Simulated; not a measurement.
# SnO2 (Pnnm): comparison of functionals at one structure in Python

How far apart do the functionals lie for SnO2 (Pnnm) at one structure? A script is to give a comparison of functionals at one structure; the system is SnO2 (Pnnm).

All numbers are computed with the Python package of the program. The levels of theory stand in the script.

### Step 1. The system

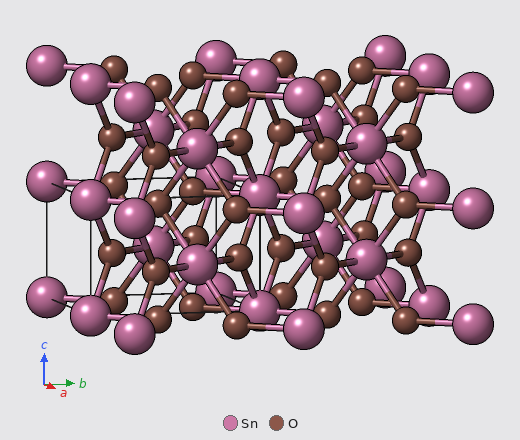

The starting structure, viewed slightly off an axis; tin pink, oxygen brown. 2×2×2 cells are drawn. Atoms on cell faces are repeated.

The script reads sno2.vasp:

```text
SnO2
1.0
   4.78800400    0.00000000    0.00000000
   0.00000000    4.86658200    0.00000000
   0.00000000    0.00000000    3.24089800
Sn O
2 4
Direct
   0.50000000    0.50000000    0.50000000
   0.00000000    0.00000000    0.00000000
   0.29185500    0.32104200    0.00000000
   0.79185500    0.17895800    0.50000000
   0.20814500    0.82104200    0.50000000
   0.70814500    0.67895800    0.00000000
```

### Step 2. Script

Input file run_xc.py:

```python
import warnings

import dft as az
from ase.io import read
from tabulate import tabulate

KMESH = (6, 4, 6)


def main() -> None:
    warnings.simplefilter('ignore', az.DeckWarning)

    atoms = read('sno2.vasp', format='vasp')
    system = az.Crystal.from_ase(atoms)

    calc = (
        system.calculation()
        .occupations(az.OccupationsMethod.FIXED)
        .kpoints(*KMESH)
        .stress()
    )

    rows = []
    for value in ['pbesol', 'lda', 'blyp']:
        data = calc.functional(value).run().report
        rows.append((value, data['free_energy_ev'] / len(data['lattice']['sites']), data['n_iterations'], sum(data['stress_gpa'][i][i] for i in range(3)) / 3, data['n_kpoints']))

    print(tabulate(rows, headers=['functional', 'F/atom (eV)', 'iterations', 'P (GPa)', 'k-points'], floatfmt='.4f', tablefmt='simple'))


if __name__ == '__main__':
    main()
```

### Step 3. The input behind the calls

The package turns the script's settings into the engine's input (first run):

```yaml
crystal:
  lattice:
    - [4.788004, 0.0, 0.0]
    - [0.0, 4.866582, 0.0]
    - [0.0, 0.0, 3.240898]
  atoms:
    - { symbol: Sn, position: [0.5, 0.5, 0.5] }
    - { symbol: Sn, position: [0.0, 0.0, 0.0] }
    - { symbol: O, position: [0.291855, 0.321042, 0.0] }
    - { symbol: O, position: [0.791855, 0.178958, 0.5] }
    - { symbol: O, position: [0.208145, 0.821042, 0.5] }
    - { symbol: O, position: [0.708145, 0.678958, 0.0] }
kpoints:
  mp_grid:
    grid: [6, 4, 6]
hamiltonian:
  xc: pbesol
scf:
  occupations:
    method: fixed
output:
  stress: true
```

### Step 4. Launch

Started as:

```
$ python run_xc.py
```

Log:

```text
functional      F/atom (eV)    iterations    P (GPa)    k-points
------------  -------------  ------------  ---------  ----------
pbesol           -2357.1672             6    -6.3277          48
lda              -2330.0308             7   -11.2185          48
blyp             -2393.0105             6     4.5783          48
```

Wall time 19 s (1 thread of Arm Neoverse V1, shared host); peak memory 0.5 GiB.

### Step 5. What changed from run to run

The engine's inputs for the other runs:

Run 2, against run 1:

```diff
@@ -17 +17 @@
-  xc: pbesol
+  xc: lda
```

Run 3, against run 1:

```diff
@@ -17 +17 @@
-  xc: pbesol
+  xc: blyp
```

### Step 6. What each run gave

From the records of these 3 runs:

```csv
run,functional,energy (eV/atom),pressure (GPa),gap on the mesh (eV),SCF cycles,CPU time (s)
1,pbesol,-2357.1672,-6.33,0.73,6,5.9
2,lda,-2330.0308,-11.22,0.68,7,5.8
3,blyp,-2393.0105,4.58,0.83,6,5.7
```

Totals under unlike functionals or potentials can't be compared directly.

### Step 7. Summary of results

| quantity | value |
| --- | --- |
| runs compared | 3 |
| pressure at this cell | -11.2 (lda) to 4.6 GPa (blyp) |
| gap on the mesh | 0.68 (lda) to 0.83 eV (blyp) |

**Reading.** From lowest to highest: LDA (-11.2 GPa), PBEsol (-6.3 GPa) and BLYP (4.6 GPa). At a fixed cell a lower pressure usually means a smaller equilibrium volume, so LDA prefers the smallest cell and BLYP the largest. Gaps by band count in the reports: PBEsol 0.73 eV, LDA 0.68 eV and BLYP 0.83 eV. Pressure is positive in compression. This cell is a computed structure, which may not be the phase found in nature. Total energies of different functionals can't be compared; pressures, moments and gaps at this one structure can.
